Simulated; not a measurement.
# C5H6MoN2O2: single-point calculation

The run: single-point calculation of C5H6MoN2O2 (MoCp(NO)2H), multiplicity 3. Method and program: UKS PBE0-D4/def2-TZVP.

The geometry comes from this level: PBE0-D4/def2-SVP.

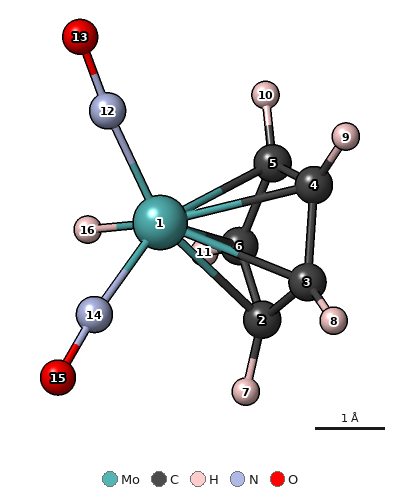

**Figure 1.** The input geometry (ball-and-stick view, seen at a tilt; atoms are numbered from 1 in the order of the input). Sticks mark near contacts. Bond lengths as drawn: C–C 1.42 to 1.43 Å, C–H 1.09 Å, C–Mo 2.32 to 2.36 Å, H–Mo 1.67 Å, Mo–N 1.86 Å and N–O 1.17 Å.

Input:
```yaml
crystal:
  periodic: [false, false, false]
  atoms:
    - {symbol: Mo, position_ang: [0.104307, 0.178403, -0.869082]}
    - {symbol: C, position_ang: [-1.258444, 0.118079, 1.054062]}
    - {symbol: C, position_ang: [-0.230847, 1.076478, 1.240415]}
    - {symbol: C, position_ang: [1.021817, 0.384291, 1.248485]}
    - {symbol: C, position_ang: [0.759140, -0.996894, 1.067551]}
    - {symbol: C, position_ang: [-0.645964, -1.158455, 0.924267]}
    - {symbol: H, position_ang: [-2.325611, 0.323818, 0.988094]}
    - {symbol: H, position_ang: [-0.371692, 2.149286, 1.368981]}
    - {symbol: H, position_ang: [2.003739, 0.836704, 1.384332]}
    - {symbol: H, position_ang: [1.501975, -1.791129, 1.013510]}
    - {symbol: H, position_ang: [-1.166632, -2.102480, 0.776833]}
    - {symbol: N, position_ang: [1.579849, -0.268965, -1.902314]}
    - {symbol: O, position_ang: [2.559708, -0.591846, -2.464462]}
    - {symbol: N, position_ang: [-1.044467, 1.190484, -1.918499]}
    - {symbol: O, position_ang: [-1.829817, 1.849820, -2.492004]}
    - {symbol: H, position_ang: [-0.657053, -1.197608, -1.420180]}
basis:
  gaussian: {orbitals: def2-TZVP, initial_orbitals: start.molden}
magnetization: {spin_polarized: true, initial_magnetization: 2}
hamiltonian: {xc: pbe0, dispersion: d4}
scf: {omitted_lower_state_checks: [starts]}
output: {orbitals: {seedname: orbitals}}
```

Launch command:
```bash
dft run in.yaml --threads 4 --pin off --events-out ev --progress --plain --max-ram 4787MiB
```

The program's output:
```
Functional definition: PBE0
  name "PBE0"
  cite "Adamo & Barone, J. Chem. Phys. 110, 6158 (1999) doi:10.1063/1.478522"
  cite "Perdew, Burke & Ernzerhof, Phys. Rev. Lett. 77, 3865 (1996) doi:10.1103/PhysRevLett.77.3865"
  parent pbe
  parameter a = 0.25
  parameter kappa = 0.804
  parameter beta = 0.06672455060314922
  exchange = (1 - a)*pbe_x(kappa = kappa, mu = beta*pi^2/3) + a*exact_x
  correlation = pbe_c(beta = beta)
these checks for a lower state are left out or cut short: starts
2154 factors; their error is unknown
mean field evaluation 1: about -14195.4170 eV, gradient 1.4e2 eV
mean field evaluation 2: about -14201.6325 eV, gradient 5.6e0 eV
mean field evaluation 4: about -14201.9428 eV, gradient 6.0e-1 eV
mean field evaluation 8: about -14201.9476 eV, gradient 1.4e-4 eV
mean field -14201.94760760 eV, -521.9119481533 hartree, gradient 1.5e-5 eV, S^2 2.166224; 0 other end points of the search recorded, 0 dependent functions left out
reference -14201.94765461 eV, -521.9119498812 hartree; 41, 39 occupied and 314, 316 virtual orbitals, 2154 factors
Total energy: -14202.40458103 eV, -521.9287416172 hartree
Checks for a lower state left out: starts
```

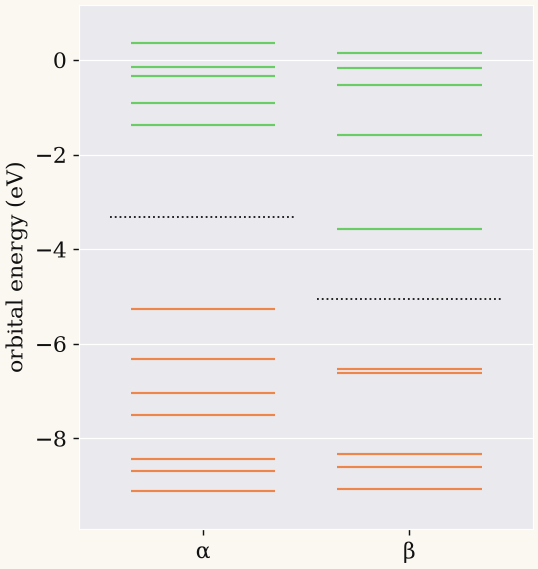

**Figure 2.** Orbital energies near the frontier for α and β spins; the dotted line parts filled from empty levels, and levels within 0.02 eV of each other stand side by side. α: highest filled −5.26 eV, lowest empty −1.37 eV, 3.89 eV apart; β: highest filled −6.52 eV, lowest empty −3.57 eV, 2.95 eV apart.

Key numbers:

| quantity | value |
| --- | --- |
| outcome | converged |
| total energy | −14202.4046 eV |
| mean-field energy | −14201.9477 eV |
| dispersion energy | −0.4569 eV |
| ⟨S²⟩ | 2.166 |
| SCF solution under orbital rotations | stable |
| HOMO (either spin) | −5.26 eV |
| LUMO (either spin) | −3.57 eV |
| hardware | 4 threads of Arm Neoverse V2, 23 GiB of memory available, shared host |
| wall time | 37 s (CPU time 2.4 min) |
| peak memory | 1.7 GiB |
